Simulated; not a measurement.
# WS2: which structure is lowest, part 3 of 4

Which of 2 starting structures gives the lowest energy for WS2? Each is relaxed alike.

DFT PBE, scalar-relativistic, plane waves, PAW. The steps go on from the part before.

## Step 9: The relaxation (candidate B)

The input, input.yaml:

```yaml
crystal:
  lattice:
    - [1.5924332554, 0.9193917687, 6.4898005779]
    - [-1.5924332554, 0.9193917687, 6.4898005779]
    - [0.0, -1.8387835373, 6.4898005779]
  atoms:
    - { symbol: W, position: [0.00066787, 0.00066787, 0.00066787] }
    - { symbol: S, position: [0.41411232, 0.41411232, 0.41411232] }
    - { symbol: S, position: [0.25391981, 0.25391981, 0.25391981] }
basis:
  ecutwfc: 420
kpoints:
  mp_grid: { grid: [12, 12, 12] }
hamiltonian:
  xc: pbe
scf:
  occupations: { method: gaussian, width: 0.02 }
output:
  forces: true
  stress: true
  eigenvalues: true
relax:
  adjacent_minimum: "off"
  f_tol: 0.01
  max_steps: 80
  cell: { stress_tol: 0.05 }
```

Run with:

```console
$ dft run input.yaml --threads 1 --pin off --max-ram 2560MiB --backend cpu --events-out ev --progress --plain --runs-dir out
```

Output:

```text
Warning: RAYON_NUM_THREADS=1 ignored (pool sized by the plan → 1); use --threads N
basis.fft_grid_basis auto: the FFT boxes are laid along the combinations [[1, 0, -1], [0, 1, -1], [0, 0, 1]] of the cell's own vectors, 3.185, 3.185 and 6.745 Å long. The dense box has 24×24×48 points. Along the cell's own vectors, as sized, it would have 48×48×48, 4.00 times as many. Of the 6 symmetry operations that the crystal satisfies within crystal.symmetry.tolerance (time reversal apart; of a slab, those that keep its plane) the dense box along the cell's own vectors carries 6, and the one as laid loses 4 of those. basis.fft_grid_basis: typed keeps the cell's own vectors: state it where this run's energies or levels are differenced outside the engine with another run's, or held beside a run that keeps those vectors.
Engine: dft, aarch64-unknown-linux-gnu
Pseudopotentials: kind: paw
Pseudopotential: W, paw, valence charge 14, recommended cutoff 420 eV (normal), W.paw
Pseudopotential: S, paw, valence charge 6, recommended cutoff 420 eV (normal), S.paw
Functional definition: PBE
  parameter kappa = 0.804
  parameter beta = 0.06672455060314922
  exchange = pbe_x(kappa = kappa, mu = beta*pi^2/3)
  correlation = pbe_c(beta = beta)
Crystal: 3 atoms, lattice volume = 57.009 Å³
Basis set: ecut = 420 eV, 1155 PW (Γ), FFT grids on a1−a3, a2−a3, a3, exchange–correlation on 48×48×96 points (8 copies of the dense FFT grid, shifted against one another)
Bands: 17, of which v1, the nominal top of the filled ones, is band 13 counted from 1 (12 counted from 0)
Symmetry: 6 space group operations
Space group: R3m (ITA 160), of the structure as read, at distance tolerance 3.8e-5 Å
k-points: 189 of 1728 (time reversal used)
Non-local potential: W, projectors of the file, l = 0: 3, l = 1: 2, l = 2: 2, l = 3: 1
Non-local potential: S, projectors of the file, l = 0: 2, l = 1: 2, l = 2: 2
PAW form: soft (Blöchl's): semilocal exchange-correlation on the pseudo side does not see the compensation charge
PAW one-centre angular grid: W, 590 points (default); XC on 64 Gauss nodes
PAW one-centre angular grid: S, 110 points (default); XC on 64 Gauss nodes
Initial density: superposition of atomic densities (neutral atoms: chi_scale 0, normalization atom), corrected by the library's trained network
Initial wavefunctions: pseudopotential atomic-orbital guess
Functional: x = pbe(κ = 0.804, μ = 0.2195149727645171), c = pbe(β = 0.06672455060314922)
SCF iter   1: F=—  HF=-12191.416932 eV  |F-HF|=—  |Δ(HF+E_count)|=         —  Δρ=5.33e-3  dr2=1.61e-2  ethr=1.77e-3  ⟨swp⟩=6.0  Hψ=19184  notcnv=0
preconditioner: auto → none  [insulator: Δε(μ)=1.205 eV  Ē_g=8.729 eV  σ=0.020 eV  W_gap=1.00  n_scr=16 (ndim 8)  ℏωp=20.9 eV  f_vac=0.047  D(μ)=0.00/eV (n_scr^D=0)  ε∞_Penn≈6.7]
SCF iter   2: F=—  HF=-12191.424906 eV  |F-HF|=—  |Δ(HF+E_count)|=   7.97e-3  Δρ=5.11e-3  dr2=4.32e-2  ethr=6.18e-5  ⟨swp⟩=3.2  Hψ=7439  notcnv=0
SCF iter   3: F=—  HF=-12191.418885 eV  |F-HF|=—  |Δ(HF+E_count)|=   6.02e-3  Δρ=2.04e-3  dr2=1.52e-3  ethr=6.18e-5  ⟨swp⟩=3.0  Hψ=5698  notcnv=0
SCF iter   4: F=—  HF=-12191.420108 eV  |F-HF|=—  |Δ(HF+E_count)|=   1.22e-3  Δρ=4.55e-4  dr2=2.06e-4  ethr=5.83e-6  ⟨swp⟩=2.0  Hψ=5295  notcnv=0
SCF iter   5: F=—  HF=-12191.420122 eV  |F-HF|=—  |Δ(HF+E_count)|=   1.44e-5  Δρ=1.73e-4  dr2=4.44e-5  ethr=7.93e-7  ⟨swp⟩=2.0  Hψ=4661  notcnv=0
SCF iter   6: F=—  HF=-12191.420084 eV  |F-HF|=—  |Δ(HF+E_count)|=   3.79e-5  Δρ=6.10e-5  dr2=1.34e-6  ethr=1.71e-7  ⟨swp⟩=2.2  Hψ=4253  notcnv=0
SCF iter   7: F=-12191.420086 eV  HF=-12191.420086 eV  |F-HF|=1.23e-7  |Δ(HF+E_count)|=   1.39e-6  Δρ=1.50e-5  dr2=7.42e-8  ethr=3.85e-10  ⟨swp⟩=4.2  Hψ=15647  notcnv=0
SCF 1 converged in 7 iterations: F = -12191.420086 eV  dr2 = 7.42e-8
relax step   1: F+E_penalty+E_count = -12191.42008583 eV  Δ(F+E_penalty+E_count) = +0.000e0 eV  max|allowed force component| = 2.049e-1 eV/Å  Δτ_max = 0.0000 Å  P = +1.786 GPa  Ω = 57.009 Å³  (7 SCF iters, dr2 threshold 1.00e-7 eV, accepted)
Crystal: 3 atoms, lattice volume = 58.788 Å³
Basis set: ecut = 420 eV, 1175 PW (Γ), FFT grids on a1−a3, a2−a3, a3, exchange–correlation on 48×48×96 points (8 copies of the dense FFT grid, shifted against one another)
Initial density: handed on by an earlier stage of this run
Initial wavefunctions: those handed on with the density
iter 1 solved again at ethr=1.65e-5 eV; its pass at ethr=3.10e-3 eV (dr2=4.29e-3 eV) is discarded
SCF iter   1: F=—  HF=-12191.431223 eV  |F-HF|=—  |Δ(HF+E_count)|=         —  Δρ=2.60e-3  dr2=4.35e-3  ethr=1.65e-5  ⟨swp⟩=2.1  Hψ=22201  notcnv=0
preconditioner: auto → none  [insulator: Δε(μ)=1.342 eV  Ē_g=8.671 eV  σ=0.020 eV  W_gap=1.00  n_scr=16 (ndim 8)  ℏωp=20.5 eV  f_vac=0.082  D(μ)=0.00/eV (n_scr^D=0)  ε∞_Penn≈6.6]
SCF iter   2: F=—  HF=-12191.431118 eV  |F-HF|=—  |Δ(HF+E_count)|=   1.04e-4  Δρ=1.76e-3  dr2=4.71e-3  ethr=1.65e-5  ⟨swp⟩=2.7  Hψ=5423  notcnv=0
SCF iter   3: F=—  HF=-12191.430751 eV  |F-HF|=—  |Δ(HF+E_count)|=   3.67e-4  Δρ=1.22e-3  dr2=2.01e-3  ethr=1.65e-5  ⟨swp⟩=2.0  Hψ=5234  notcnv=0
SCF iter   4: F=—  HF=-12191.430519 eV  |F-HF|=—  |Δ(HF+E_count)|=   2.32e-4  Δρ=5.67e-4  dr2=3.06e-4  ethr=7.72e-6  ⟨swp⟩=1.0  Hψ=3218  notcnv=0
SCF iter   5: F=—  HF=-12191.430499 eV  |F-HF|=—  |Δ(HF+E_count)|=   2.06e-5  Δρ=1.46e-4  dr2=1.70e-5  ethr=1.18e-6  ⟨swp⟩=2.2  Hψ=3923  notcnv=0
SCF iter   6: F=—  HF=-12191.430472 eV  |F-HF|=—  |Δ(HF+E_count)|=   2.70e-5  Δρ=4.38e-5  dr2=4.15e-6  ethr=6.54e-8  ⟨swp⟩=2.0  Hψ=4398  notcnv=0
SCF iter   7: F=-12191.430471 eV  HF=-12191.430471 eV  |F-HF|=1.17e-9  |Δ(HF+E_count)|=   6.76e-7  Δρ=1.06e-5  dr2=3.64e-8  ethr=1.15e-9  ⟨swp⟩=4.8  Hψ=14835  notcnv=0
SCF 2 converged in 7 iterations: F = -12191.430471 eV  dr2 = 3.64e-8
relax step   2: F+E_penalty+E_count = -12191.43047084 eV  Δ(F+E_penalty+E_count) = -1.039e-2 eV  max|allowed force component| = 5.589e-2 eV/Å  Δτ_max = 0.0289 Å  P = -0.167 GPa  Ω = 58.788 Å³  energy of the carried Pulay correction = -2.881e-4 eV  (7 SCF iters, dr2 threshold 3.00e-7 eV, accepted)
Crystal: 3 atoms, lattice volume = 60.278 Å³
Basis set: ecut = 420 eV, 1193 PW (Γ), FFT grids on a1−a3, a2−a3, a3, exchange–correlation on 48×48×96 points (8 copies of the dense FFT grid, shifted against one another)
iter 1 solved again at ethr=1.53e-5 eV; its pass at ethr=3.10e-3 eV (dr2=3.97e-3 eV) is discarded
SCF iter   1: F=—  HF=-12191.435993 eV  |F-HF|=—  |Δ(HF+E_count)|=         —  Δρ=3.09e-3  dr2=4.03e-3  ethr=1.53e-5  ⟨swp⟩=2.1  Hψ=22490  notcnv=0
preconditioner: auto → none  [insulator: Δε(μ)=1.437 eV  Ē_g=8.666 eV  σ=0.020 eV  W_gap=1.00  n_scr=16 (ndim 8)  ℏωp=20.3 eV  f_vac=0.116  D(μ)=0.00/eV (n_scr^D=0)  ε∞_Penn≈6.5]
SCF iter   2: F=—  HF=-12191.435418 eV  |F-HF|=—  |Δ(HF+E_count)|=   5.75e-4  Δρ=1.39e-3  dr2=9.02e-4  ethr=1.53e-5  ⟨swp⟩=2.0  Hψ=5431  notcnv=0
SCF iter   3: F=—  HF=-12191.435698 eV  |F-HF|=—  |Δ(HF+E_count)|=   2.80e-4  Δρ=1.16e-3  dr2=2.16e-3  ethr=3.47e-6  ⟨swp⟩=2.5  Hψ=6080  notcnv=0  recentre
SCF iter   4: F=—  HF=-12191.435406 eV  |F-HF|=—  |Δ(HF+E_count)|=   2.92e-4  Δρ=3.88e-4  dr2=1.14e-4  ethr=3.47e-6  ⟨swp⟩=2.0  Hψ=4954  notcnv=0
SCF iter   5: F=—  HF=-12191.435471 eV  |F-HF|=—  |Δ(HF+E_count)|=   6.43e-5  Δρ=7.23e-5  dr2=2.44e-6  ethr=4.39e-7  ⟨swp⟩=2.2  Hψ=4346  notcnv=0
SCF iter   6: F=—  HF=-12191.435471 eV  |F-HF|=—  |Δ(HF+E_count)|=   6.65e-7  Δρ=2.95e-5  dr2=2.29e-6  ethr=9.40e-9  ⟨swp⟩=2.0  Hψ=4901  notcnv=0
SCF iter   7: F=-12191.435471 eV  HF=-12191.435471 eV  |F-HF|=1.18e-8  |Δ(HF+E_count)|=   4.22e-7  Δρ=1.02e-5  dr2=4.31e-8  ethr=1.15e-9  ⟨swp⟩=4.2  Hψ=13972  notcnv=0
SCF 3 converged in 7 iterations: F = -12191.435471 eV  dr2 = 4.31e-8
relax step   3: F+E_penalty+E_count = -12191.43547089 eV  Δ(F+E_penalty+E_count) = -5.000e-3 eV  max|allowed force component| = 2.690e-2 eV/Å  Δτ_max = 0.0397 Å  P = -0.084 GPa  Ω = 60.278 Å³  energy of the carried Pulay correction = -5.228e-4 eV  (7 SCF iters, dr2 threshold 3.00e-7 eV, accepted)
[... from here on, the SCF cycles and remarks between the steps are left out ...]
relax step   4: F+E_penalty+E_count = -12191.43830488 eV  Δ(F+E_penalty+E_count) = -2.834e-3 eV  max|allowed force component| = 5.019e-2 eV/Å  Δτ_max = 0.0524 Å  P = +0.388 GPa  Ω = 62.221 Å³  energy of the carried Pulay correction = -8.200e-4 eV  (8 SCF iters, dr2 threshold 1.08e-7 eV, accepted)
relax step   5: F+E_penalty+E_count = -12191.43872565 eV  Δ(F+E_penalty+E_count) = -4.208e-4 eV  max|allowed force component| = 5.785e-3 eV/Å  Δτ_max = 0.0163 Å  P = -0.041 GPa  Ω = 63.121 Å³  energy of the carried Pulay correction = -9.543e-4 eV  (7 SCF iters, dr2 threshold 3.00e-7 eV, accepted)
relax step   6: F+E_penalty+E_count = -12191.43876065 eV  Δ(F+E_penalty+E_count) = -3.500e-5 eV  max|allowed force component| = 1.377e-2 eV/Å  Δτ_max = 0.0064 Å  P = +0.001 GPa  Ω = 63.373 Å³  energy of the carried Pulay correction = -9.917e-4 eV  (7 SCF iters, dr2 threshold 2.74e-8 eV, accepted)
relax step   7: F+E_penalty+E_count = -12191.43876889 eV  Δ(F+E_penalty+E_count) = -8.240e-6 eV  max|allowed force component| = 2.980e-4 eV/Å  Δτ_max = 0.0028 Å  P = +0.001 GPa  Ω = 63.499 Å³  energy of the carried Pulay correction = -1.010e-3 eV  (5 SCF iters, dr2 threshold 2.22e-8 eV, accepted)
relax step   8: F+E_penalty+E_count = -12191.44071596 eV  Δ(F+E_penalty+E_count) = -1.947e-3 eV  max|allowed force component| = 7.980e-4 eV/Å  Δτ_max = 0.0000 Å  P = +0.030 GPa  Ω = 63.499 Å³  stress off target by 8.44e-2 GPa  SCF on the basis re-selected at this cell (its energy is not comparable with the rows above)  (8 SCF iters)
relax step   9: F+E_penalty+E_count = -12191.44096364 eV  Δ(F+E_penalty+E_count) = -2.477e-4 eV  max|allowed force component| = 1.485e-2 eV/Å  Δτ_max = 0.0216 Å  P = +0.113 GPa  Ω = 64.437 Å³  energy of the carried Pulay correction = -1.425e-4 eV  (8 SCF iters, dr2 threshold 1.78e-8 eV, accepted)
relax step  10: F+E_penalty+E_count = -12191.44100782 eV  Δ(F+E_penalty+E_count) = -4.418e-5 eV  max|allowed force component| = 1.026e-3 eV/Å  Δτ_max = 0.0093 Å  P = +0.008 GPa  Ω = 64.918 Å³  energy of the carried Pulay correction = -2.188e-4 eV  (7 SCF iters, dr2 threshold 6.45e-8 eV, accepted)
relax step  11: F+E_penalty+E_count = -12191.44095822 eV  Δ(F+E_penalty+E_count) = +4.959e-5 eV  max|allowed force component| = 7.737e-3 eV/Å  Δτ_max = 0.0159 Å  P = +0.031 GPa  Ω = 65.658 Å³  energy of the carried Pulay correction = -3.409e-4 eV  (9 SCF iters, accepted)
relax step  12: F+E_penalty+E_count = -12191.44094058 eV  Δ(F+E_penalty+E_count) = +1.765e-5 eV  max|allowed force component| = 3.250e-4 eV/Å  Δτ_max = 0.0026 Å  P = +0.000 GPa  Ω = 65.797 Å³  energy of the carried Pulay correction = -3.644e-4 eV  (7 SCF iters, dr2 threshold 1.02e-8 eV, accepted)
Basis set: ecut = 420 eV, 1291 PW (Γ), FFT grids on a1−a3, a2−a3, a3, exchange–correlation on 48×48×108 points (8 copies of the dense FFT grid, shifted against one another)
iter 1 solved again at ethr=9.66e-7 eV; its pass at ethr=3.10e-3 eV (dr2=2.51e-4 eV) is discarded
SCF iter   1: F=—  HF=-12191.441068 eV  |F-HF|=—  |Δ(HF+E_count)|=         —  Δρ=1.14e-4  dr2=4.72e-7  ethr=9.66e-7  ⟨swp⟩=3.0  Hψ=28205  notcnv=0
eigensolver tolerance schedule: the retry pair's looser diagonalisation over-reported the residual by 531.02 of it (diagonalisation noise at 0.20 of the residual, at the tolerance the schedule requests for it); recorded, not acted on — ethr = c·dr2/N_el stays at c = 1.0e-1
preconditioner: auto → none  [insulator: Δε(μ)=1.635 eV  Ē_g=8.679 eV  σ=0.020 eV  W_gap=1.00  n_scr=10 (ndim 8)  ℏωp=19.4 eV  f_vac=0.189  D(μ)=0.00/eV (n_scr^D=0)  ε∞_Penn≈6.0]
SCF iter   2: F=—  HF=-12191.441245 eV  |F-HF|=—  |Δ(HF+E_count)|=   1.76e-4  Δρ=5.65e-5  dr2=1.22e-7  ethr=1.82e-9  ⟨swp⟩=3.4  Hψ=6900  notcnv=0
SCF iter   3: F=—  HF=-12191.441316 eV  |F-HF|=—  |Δ(HF+E_count)|=   7.12e-5  Δρ=1.42e-5  dr2=5.05e-7  ethr=4.68e-10  ⟨swp⟩=2.7  Hψ=5915  notcnv=0  recentre
SCF iter   4: F=—  HF=-12191.441316 eV  |F-HF|=—  |Δ(HF+E_count)|=   2.95e-7  Δρ=3.91e-6  dr2=2.94e-9  ethr=4.68e-10  ⟨swp⟩=2.0  Hψ=4540  notcnv=0
SCF iter   5: F=—  HF=-12191.441316 eV  |F-HF|=—  |Δ(HF+E_count)|=   2.36e-7  Δρ=1.64e-6  dr2=4.06e-9  ethr=1.13e-11  ⟨swp⟩=2.3  Hψ=5173  notcnv=0
SCF iter   6: F=—  HF=-12191.441316 eV  |F-HF|=—  |Δ(HF+E_count)|=   1.75e-8  Δρ=6.44e-7  dr2=2.95e-10  ethr=1.13e-11  ⟨swp⟩=2.0  Hψ=4324  notcnv=0
SCF iter   7: F=-12191.441316 eV  HF=-12191.441316 eV  |F-HF|=1.13e-10  |Δ(HF+E_count)|=   4.02e-9  Δρ=1.57e-7  dr2=9.81e-12  ethr=1.00e-12  ⟨swp⟩=6.4  Hψ=18792  notcnv=0
SCF 13 converged in 7 iterations: F = -12191.441316 eV  dr2 = 9.81e-12
relax step  13: F+E_penalty+E_count = -12191.44131650 eV  Δ(F+E_penalty+E_count) = -3.759e-4 eV  max|allowed force component| = 1.449e-4 eV/Å  Δτ_max = 0.0000 Å  P = -0.002 GPa  Ω = 65.797 Å³  stress off target by 5.94e-3 GPa  SCF on the basis re-selected at this cell (its energy is not comparable with the rows above)  (7 SCF iters)
basis re-selected at this cell: Δ(F+E_penalty+E_count) = -3.759e-4 eV, ΔP = -0.003 GPa vs the last step (what re-selecting the basis moved, of the pressure what is left beyond the Pulay correction that the steps carried, after the strain that the cell walked since its last selection, with what the two solves' SCF thresholds leave and, on support functions, any second-order correction that the steps lacked; it is no measure of the basis error at this ecutwfc). The dense FFT grid was sized anew with the basis: this SCF ran on 24×24×54 points, the steps before it on 24×24×50, so part of this shift can come from that change (see relax.cell in the input reference). This SCF's stress stands 5.94e-3 GPa from its target on what of the cell is left free (relax.cell.stress_tol is 5.00e-2 GPa) and its largest allowed force component is 1.45e-4 eV/Å (relax.f_tol is 1.00e-2 eV/Å): within both
SCF converged after 7 iterations
Free energy (F): -12191.441316 eV
Harris-Foulkes:  -12191.441316 eV  (|F-HF|=1.13e-10)
Internal energy: -12191.441316 eV  (E = F + TS)
E sigma→0 (E₀):  -12191.441316 eV
Fermi energy:    8.873994 eV
--- Per-component energies (eV) ---
  E_band       = -268.683174
  E_kinetic    = 664.991833
  E_local      = -2743.242107  (includes V_loc(G=0)·N_el)
  E_nonlocal   = 57.246505
  E_hartree    = 1150.829129
  E_xc         = -461.638744
  E_vxc        = -414.317531  (∫ρ·V_xc dr)
  E_paw        = -9763.056323  (= ΣΔE_a)
  E_vpaw       = -135.020186  (= ΣTr[D̂ρ^β])
  E_aug_tail   = -0.000059  (compensation charges beyond the density's cutoff)
  E_ewald      = -1096.571550
  E_smearing   = -0.000000  (= −TS)
  E_closure    = 0.000000  (closes the sum)
  Σ components = -12191.441316   (vs F -12191.441316, Δ=0.00e0)
--- Forces (eV/Å), atoms counted from 1 ---
  atom   1  W      0.00000000    -0.00000000    -0.00003400
  atom   2  S      0.00000000     0.00000000     0.00014444
  atom   3  S      0.00000000    -0.00000000    -0.00011169
  max |Σ_I F_I| component: 1.25e-6 eV/Å
--- Stress (GPa, compression-positive) ---
       -0.005940       0.000000       0.000000
        0.000000      -0.005940       0.000000
        0.000000       0.000000       0.004549
  P = ⅓ Tr σ = -0.0024 GPa (-0.024 kbar)
--- Band table (eV; the first three rows and the last of 189) ---
  k-point 0: bands = ["-66.0799", "-30.3518", "-30.2040", "-30.2040", "-6.8470", "-5.2011", "1.5010", "5.0448", "5.0448", "6.0646", "6.2678", "6.2678", "7.6577", "10.7543", "10.7543", "10.9102", "10.9102"]
  k-point 1: bands = ["-66.0788", "-30.3478", "-30.2263", "-30.2092", "-6.7337", "-5.1602", "1.6381", "4.7489", "5.1558", "5.5247", "6.0897", "6.5909", "7.6327", "10.5783", "10.6768", "10.8100", "10.9652"]
  k-point 2: bands = ["-66.0759", "-30.3368", "-30.2870", "-30.2234", "-6.4109", "-5.0441", "2.0087", "4.0629", "4.8187", "5.4621", "5.6738", "6.6116", "7.4498", "10.1011", "10.5929", "10.7462", "11.4492"]
  k-point 188: bands = ["-66.0799", "-30.3519", "-30.2040", "-30.2040", "-6.8327", "-5.2321", "1.6477", "5.0441", "5.0441", "5.5279", "6.2692", "6.2692", "8.0568", "10.7597", "10.7597", "10.9022", "10.9022"]
--- Relaxed structure (11 steps of the walk, 11 accepted, 2 SCFs on fresh bases) ---
  F+E_penalty+E_count = -12191.44131650 eV   max|allowed force component| = 1.449e-4 eV/Å   (the final SCF, on the basis selected at the relaxed cell)
  cell:  # Å, volume = 65.7965 Å³
    - [1.593913268908442, 0.9202462548884053, 7.476233988435927]
    - [-1.593913268908442, 0.9202462548884053, 7.476233988435927]
    - [3.666534052055287e-17, -1.840492509719211, 7.476233988443016]
  atoms:
    - { symbol: W, position: [0.0006775662745843309, 0.0006775662745843307, 0.000677566274584331] }
    - { symbol: S, position: [0.40405767614965105, 0.40405767614965105, 0.40405767614965116] }
    - { symbol: S, position: [0.2639647575757645, 0.2639647575757645, 0.26396475757576454] }
```

It took 5.2 min on 1 thread of Arm Neoverse V2, shared host; peak memory 0.51 GiB.

The steps of the relaxation:

| step | energy from step 1 (eV/cell) | largest force component (eV/Å) | pressure (GPa) | volume (Å³) |
| --- | --- | --- | --- | --- |
| 1 | 0.0000 | 0.2049 | 1.79 | 57.01 |
| 2 | -0.0104 | 0.0559 | -0.17 | 58.79 |
| 3 | -0.0154 | 0.0269 | -0.08 | 60.28 |
| 4 | -0.0182 | 0.0502 | 0.39 | 62.22 |
| 5 | -0.0186 | 0.0058 | -0.04 | 63.12 |
| 6 | -0.0187 | 0.0138 | 0.00 | 63.37 |
| 7 | -0.0187 | 0.0003 | 0.00 | 63.50 |
| 8 | -0.0206 | 0.0008 | 0.03 | 63.50 |
| 9 | -0.0209 | 0.0149 | 0.11 | 64.44 |
| 10 | -0.0209 | 0.0010 | 0.01 | 64.92 |
| 11 | -0.0209 | 0.0077 | 0.03 | 65.66 |
| 12 | -0.0209 | 0.0003 | 0.00 | 65.80 |
| 13 | -0.0212 | 0.0001 | 0.00 | 65.80 |

Step 1 is the start. Steps 8, 13 each repeat the geometry before them on a plane-wave basis chosen anew, so the energy can jump there without any move.

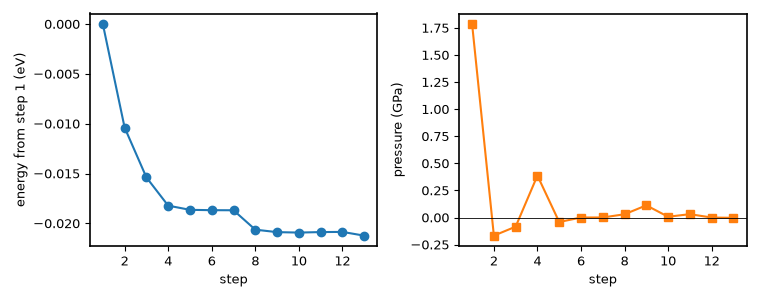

Energy and pressure along the relaxation.

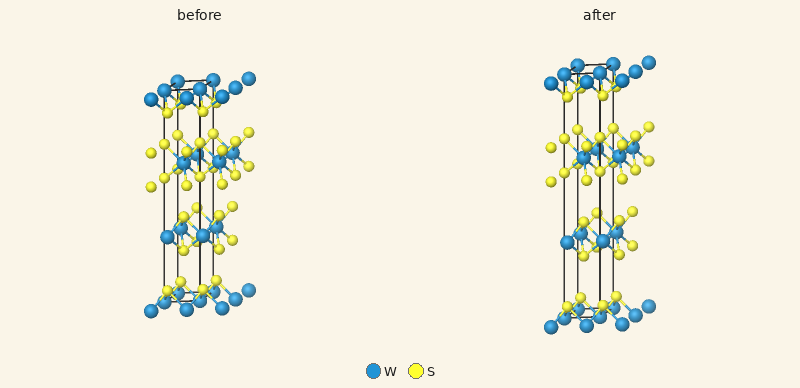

The structure before (left) and after (right) the relaxation, drawn at the same scale.

Lengths and angles in the start's conventional setting:

|  | before | after | change |
| --- | --- | --- | --- |
| a (Å) | 3.185 | 3.188 | +0.1 % |
| b (Å) | 3.185 | 3.188 | +0.1 % |
| c (Å) | 19.469 | 22.429 | +15.2 % |
| volume (Å³/atom) | 19.00 | 21.93 | +15.4 % |
| shortest distance (Å) | 2.411 | 2.420 | +0.4 % |
| space group (0.01 Å) | R3m | R3m | same |

The end holds layers, chains or molecules that no bond joins, and this functional has no dispersion term, so the space between them comes out too large.

Forces and stress were held to the start's 6 operations: a distortion of lower symmetry was not tested.

(Continued in part 4 of 4.)
